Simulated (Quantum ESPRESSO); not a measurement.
# Magnetic starts on Cr (Chromium)

Aim: find out whether Cr (Chromium) keeps magnetic moments.

Calculated with Quantum ESPRESSO 7.5; PBE; plane waves, collinear spin, no spin–orbit coupling.

## (1) Starting point

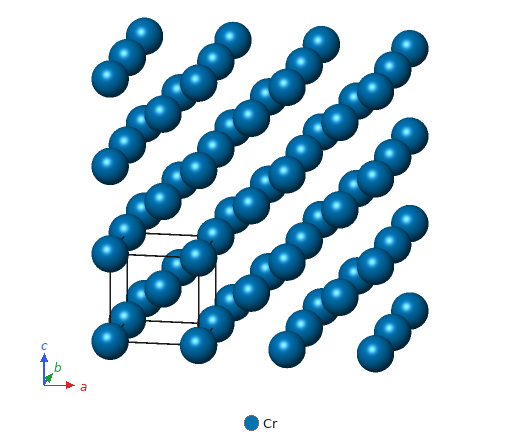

The starting structure, seen slightly off an axis (chromium blue). 3×2×3 cells are drawn. This picture shows the conventional cell, with its axes. Some periodic images of atoms are drawn too.

Coordinates:

```cif
data_structure
_symmetry_space_group_name_H-M 'P 1'
_symmetry_Int_Tables_number 1
_cell_length_a 2.4975
_cell_length_b 2.4975
_cell_length_c 2.4975
_cell_angle_alpha 109.471
_cell_angle_beta 109.471
_cell_angle_gamma 109.471
_cell_volume 11.99
loop_
_atom_site_label
_atom_site_type_symbol
_atom_site_fract_x
_atom_site_fract_y
_atom_site_fract_z
_atom_site_occupancy
Cr1 Cr 0.00000 0.00000 0.00000 1
```

## (2) A first run with parallel moments

One run in the crystal's own cell, under PBE, Quantum ESPRESSO with GBRV potentials, shows which elements keep a moment. Transition or f elements with 0.3 μB or more enter the spin model; moments induced on other atoms do not.

pw.in

```
&control
  calculation = 'scf'
  prefix = 'pw'
  outdir = './tmp/'
  pseudo_dir = './pseudo/'
  verbosity = 'low'
/
&system
  ibrav = 0
  nat = 1
  ntyp = 1
  ecutwfc = 45
  ecutrho = 360
  nbnd = 16
  occupations = 'smearing'
  smearing = 'fd'
  degauss = 0.00734986
  nspin = 2
  starting_magnetization(1) = 0.1786
/
&electrons
  conv_thr = 2.5e-09
  electron_maxstep = 120
  mixing_beta = 0.3
  mixing_mode = 'plain'
/
ATOMIC_SPECIES
  Cr 51.9961 Cr.upf
CELL_PARAMETERS angstrom
  -1.44195000 1.44195000 1.44195000
  1.44195000 -1.44195000 1.44195000
  1.44195000 1.44195000 -1.44195000
ATOMIC_POSITIONS crystal
  Cr 0.00000000 0.00000000 0.00000000
K_POINTS automatic
  18 18 18 0 0 0
```

Run with:

```
> OMP_NUM_THREADS=1 mpirun -n 8 pw.x -nk 8 -in pw.in > pw.out
```

Output:

```text
Program PWSCF v.7.5 starts
[...]
unit-cell volume          =      80.9296 (a.u.)^3
     number of atoms/cell      =            1
[...]
number of electrons       =        14.00
     number of Kohn-Sham states=           16
     kinetic-energy cutoff     =      45.0000  Ry
     charge density cutoff     =     360.0000  Ry
     scf convergence threshold =      2.5E-09
[...]
Exchange-correlation=  SLA  PW   PBX  PBC
[...]
atomic species   magnetization
[...]
48 Sym. Ops., with inversion, found
[...]
number of k points=   195  Fermi-Dirac smearing, width (Ry)=  0.0073
[...]
iteration #  1     ecut=    45.00 Ry     beta= 0.30
[...]
total energy              =    -175.20351263 Ry
     estimated scf accuracy    <       2.21924833 Ry
     total magnetization       =     0.41 Bohr mag/cell
     absolute magnetization    =     0.42 Bohr mag/cell
     iteration #  2     ecut=    45.00 Ry     beta= 0.30
[...]
total energy              =    -175.44863521 Ry
     estimated scf accuracy    <       0.11417723 Ry
     total magnetization       =     0.56 Bohr mag/cell
     absolute magnetization    =     0.58 Bohr mag/cell
     iteration #  3     ecut=    45.00 Ry     beta= 0.30
[...]
total energy              =    -175.48177620 Ry
     estimated scf accuracy    <       0.02346857 Ry
     total magnetization       =     0.48 Bohr mag/cell
     absolute magnetization    =     0.50 Bohr mag/cell
[...]
total energy              =    -175.49327819 Ry
[...]
iteration # 12     ecut=    45.00 Ry     beta= 0.30
[...]
total energy              =    -175.49327822 Ry
     estimated scf accuracy    <          4.1E-09 Ry
     total magnetization       =     0.00 Bohr mag/cell
     absolute magnetization    =     0.00 Bohr mag/cell
     iteration # 13     ecut=    45.00 Ry     beta= 0.30
[...]
Magnetic moment per site  (integrated on atomic sphere of radius R)
     atom   1 (R=0.413)  charge= 12.2468  magn=  0.0000
     End of self-consistent calculation
     Number of k-points >= 100: set verbosity='high' to print the bands.
     the Fermi energy is    18.6575 ev
!    total energy              =    -175.49327822 Ry
     estimated scf accuracy    <          2.4E-10 Ry
     smearing contrib. (-TS)   =      -0.00195459 Ry
     internal energy E=F+TS    =    -175.49132363 Ry
     The total energy is F=E-TS. E is the sum of the following terms:
     one-electron contribution =     -59.60549930 Ry
     hartree contribution      =      37.40117005 Ry
     xc contribution           =     -22.40288478 Ry
     ewald contribution        =    -130.88410961 Ry
     total magnetization       =     0.00 Bohr mag/cell
     absolute magnetization    =     0.00 Bohr mag/cell
     convergence has been achieved in  13 iterations
=------------------------------------------------------------------------------=
   JOB DONE.
=------------------------------------------------------------------------------=
```

The job ended after 7.5 s (8 MPI ranks of AMD EPYC 7B13 (Zen 3), shared host; peak memory 0.51 GiB; 58 s of CPU time).

No atom keeps a moment above 0.05 μB.

The run ends non-magnetic; no element reaches 0.3 μB.

## (3) Parallel start

The parallel start is run again with a narrower occupation width, which is kinder to small moments.

pw.in: that of step 2 with these lines changed.

```diff
@@ -16,3 +16,3 @@
   smearing = 'fd'
-  degauss = 0.00734986
+  degauss = 0.00587989
   nspin = 2
```

Output:

```text
[banner, memory and clock lines left out]
Program PWSCF v.7.5 starts
[...]
unit-cell volume          =      80.9296 (a.u.)^3
     number of atoms/cell      =            1
[...]
number of electrons       =        14.00
     number of Kohn-Sham states=           16
     kinetic-energy cutoff     =      45.0000  Ry
     charge density cutoff     =     360.0000  Ry
     scf convergence threshold =      2.5E-09
[...]
Exchange-correlation=  SLA  PW   PBX  PBC
[...]
atomic species   magnetization
[...]
48 Sym. Ops., with inversion, found
[...]
number of k points=   195  Fermi-Dirac smearing, width (Ry)=  0.0059
[...]
iteration #  1     ecut=    45.00 Ry     beta= 0.30
[...]
total energy              =    -175.20295161 Ry
     estimated scf accuracy    <       2.22015647 Ry
     total magnetization       =     0.41 Bohr mag/cell
     absolute magnetization    =     0.42 Bohr mag/cell
     iteration #  2     ecut=    45.00 Ry     beta= 0.30
[...]
total energy              =    -175.44806458 Ry
     estimated scf accuracy    <       0.11491844 Ry
     total magnetization       =     0.55 Bohr mag/cell
     absolute magnetization    =     0.57 Bohr mag/cell
     iteration #  3     ecut=    45.00 Ry     beta= 0.30
[...]
total energy              =    -175.48155037 Ry
     estimated scf accuracy    <       0.02383736 Ry
     total magnetization       =     0.47 Bohr mag/cell
     absolute magnetization    =     0.49 Bohr mag/cell
[...]
total energy              =    -175.49292648 Ry
[...]
iteration # 12     ecut=    45.00 Ry     beta= 0.30
[...]
total energy              =    -175.49292651 Ry
     estimated scf accuracy    <          3.2E-09 Ry
     total magnetization       =     0.00 Bohr mag/cell
     absolute magnetization    =     0.00 Bohr mag/cell
     iteration # 13     ecut=    45.00 Ry     beta= 0.30
[...]
Magnetic moment per site  (integrated on atomic sphere of radius R)
     atom   1 (R=0.413)  charge= 12.2464  magn=  0.0000
     End of self-consistent calculation
     Number of k-points >= 100: set verbosity='high' to print the bands.
     the Fermi energy is    18.6631 ev
!    total energy              =    -175.49292652 Ry
     estimated scf accuracy    <          4.1E-10 Ry
     smearing contrib. (-TS)   =      -0.00125145 Ry
     internal energy E=F+TS    =    -175.49167506 Ry
     The total energy is F=E-TS. E is the sum of the following terms:
     one-electron contribution =     -59.60328432 Ry
     hartree contribution      =      37.39818293 Ry
     xc contribution           =     -22.40246407 Ry
     ewald contribution        =    -130.88410961 Ry
     total magnetization       =     0.00 Bohr mag/cell
     absolute magnetization    =     0.00 Bohr mag/cell
     convergence has been achieved in  13 iterations
```

Elapsed: 7.4 s, on 8 MPI ranks; peak memory 0.51 GiB; 57 s of CPU time.

No atom keeps a moment above 0.05 μB.

The run ends non-magnetic.

## (4) Compensated q=(1/2,1/2,1/2) +− start

Some crystals lose a parallel moment but keep an opposed one, so this pattern is tried.

pw.in

```
&control
  calculation = 'scf'
  prefix = 'pw'
  outdir = './tmp/'
  pseudo_dir = './pseudo/'
  verbosity = 'low'
/
&system
  ibrav = 0
  nat = 2
  ntyp = 2
  ecutwfc = 45
  ecutrho = 360
  nbnd = 25
  occupations = 'smearing'
  smearing = 'fd'
  degauss = 0.00587989
  nspin = 2
  starting_magnetization(1) = 0.1786
  starting_magnetization(2) = -0.1786
/
&electrons
  conv_thr = 5.0e-09
  electron_maxstep = 120
  mixing_beta = 0.3
  mixing_mode = 'plain'
/
ATOMIC_SPECIES
  Cr1 51.9961 Cr.upf
  Cr2 51.9961 Cr.upf
CELL_PARAMETERS angstrom
  -2.88390000 2.88390000 2.88390000
  0.00000000 0.00000000 2.88390000
  0.00000000 2.88390000 0.00000000
ATOMIC_POSITIONS crystal
  Cr1 0.00000000 0.00000000 0.00000000
  Cr2 0.50000000 0.00000000 0.00000000
K_POINTS automatic
  18 18 18 0 0 0
```

Output:

```text
[banner, memory and clock lines left out]
Program PWSCF v.7.5 starts
[...]
unit-cell volume          =     161.8591 (a.u.)^3
     number of atoms/cell      =            2
[...]
number of electrons       =        28.00
     number of Kohn-Sham states=           25
     kinetic-energy cutoff     =      45.0000  Ry
     charge density cutoff     =     360.0000  Ry
[...]
internal energy E=F+TS    =    -350.98861829 Ry
     The total energy is F=E-TS. E is the sum of the following terms:
     one-electron contribution =    -119.34193998 Ry
     hartree contribution      =      75.02396018 Ry
     xc contribution           =     -44.90241927 Ry
     ewald contribution        =    -261.76821922 Ry
     total magnetization       =     0.00 Bohr mag/cell
     absolute magnetization    =     2.59 Bohr mag/cell
     convergence has been achieved in  13 iterations
[key lines of the parts left out:]
!    total energy              =    -350.98969176 Ry
the Fermi energy is    18.6448 ev
```

The job ended after 25 s (8 MPI ranks; peak memory 0.71 GiB).

Spin moment in the sphere by atom:

```tsv
atom	spin moment in the sphere (μB)
Cr1	1.21
Cr2	-1.21
```

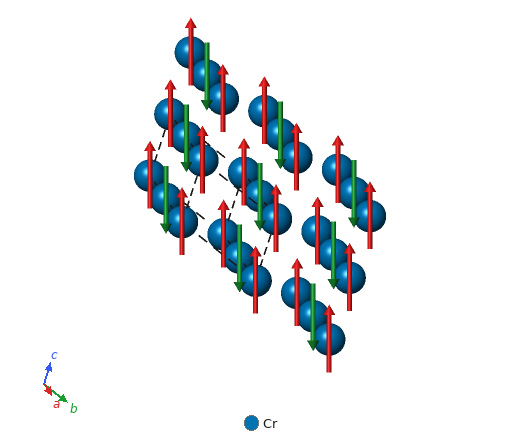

Spin moment in the sphere as arrows, the longest 1.21 μB. Up and down stand for the sign. Arrows give size and sign along the axis of quantisation, drawn up and down the page. The two directions have two colours. 1×2×2 cells are drawn. Some periodic images of atoms are drawn too.

The run ends antiferromagnetic.

## (5) Compensated q=(0,0,1/2) +− start

Some crystals lose a parallel moment but keep an opposed one, so this pattern is tried.

This run holds the same structure in another cell (a 4.995 → 2.498 Å, b 2.884 → 2.498 Å, c 2.884 → 4.995 Å, α 90.0 → 109.5°, β 54.7 → 109.5°, γ 54.7 → 109.5°).

pw.in: that of step 4 with these lines changed.

```diff
@@ -31,9 +31,9 @@
 CELL_PARAMETERS angstrom
-  -2.88390000 2.88390000 2.88390000
-  0.00000000 0.00000000 2.88390000
-  0.00000000 2.88390000 0.00000000
+  -1.44195000 1.44195000 1.44195000
+  1.44195000 -1.44195000 1.44195000
+  2.88390000 2.88390000 -2.88390000
 ATOMIC_POSITIONS crystal
   Cr1 0.00000000 0.00000000 0.00000000
-  Cr2 0.50000000 0.00000000 0.00000000
+  Cr2 0.00000000 0.00000000 0.50000000
 K_POINTS automatic
-  18 18 18 0 0 0
+  18 18 9 0 0 0
```

Output:

```text
[banner, memory and clock lines left out]
Program PWSCF v.7.5 starts
[...]
unit-cell volume          =     161.8591 (a.u.)^3
     number of atoms/cell      =            2
[...]
number of electrons       =        28.00
     number of Kohn-Sham states=           25
     kinetic-energy cutoff     =      45.0000  Ry
     charge density cutoff     =     360.0000  Ry
[...]
internal energy E=F+TS    =    -350.98335021 Ry
     The total energy is F=E-TS. E is the sum of the following terms:
     one-electron contribution =    -119.20621137 Ry
     hartree contribution      =      74.79593666 Ry
     xc contribution           =     -44.80485629 Ry
     ewald contribution        =    -261.76821922 Ry
     total magnetization       =    -0.00 Bohr mag/cell
     absolute magnetization    =     0.00 Bohr mag/cell
     convergence has been achieved in  19 iterations
[key lines of the parts left out:]
!    total energy              =    -350.98585303 Ry
the Fermi energy is    18.6632 ev
```

It took 61 s on 8 MPI ranks; peak memory 0.88 GiB.

No atom keeps a moment above 0.05 μB.

The run ends non-magnetic.

## (6) Results

```json
{"start “parallel +”": "non-magnetic, largest moment 0 μB, 31.0 meV an atom", "start “compensated q=(1/2,1/2,1/2) +−”": "antiferromagnetic, largest moment 1.21 μB, 0.0 meV an atom", "start “compensated q=(0,0,1/2) +−”": "non-magnetic, largest moment 0 μB, 31.0 meV an atom"}
```

In words: Cr (Chromium) kept no moment of 0.3 μB in the first parallel run. Of the further starts the lowest ends antiferromagnetic, with moments up to 1.21 μB. Energies are taken at zero occupation width, and those of different cells carry their own mesh errors.

[Logs and program files are shortened in this print: banners, set-up blocks, solver, clock and traceback lines can be left out without a mark of their own.]

[Logs are printed without paths, hosts, clocks, repeated set-up lines and the standing remarks that a program may print on its own settings, such as how far it seeks lower states.]

[Hosts, paths, dates, database ids (printed as entryN), source tags and the programs' standing remarks are cut or masked in the printed files.]

[Where a cell is said to come from a database of computed structures, the database is the Materials Project.]
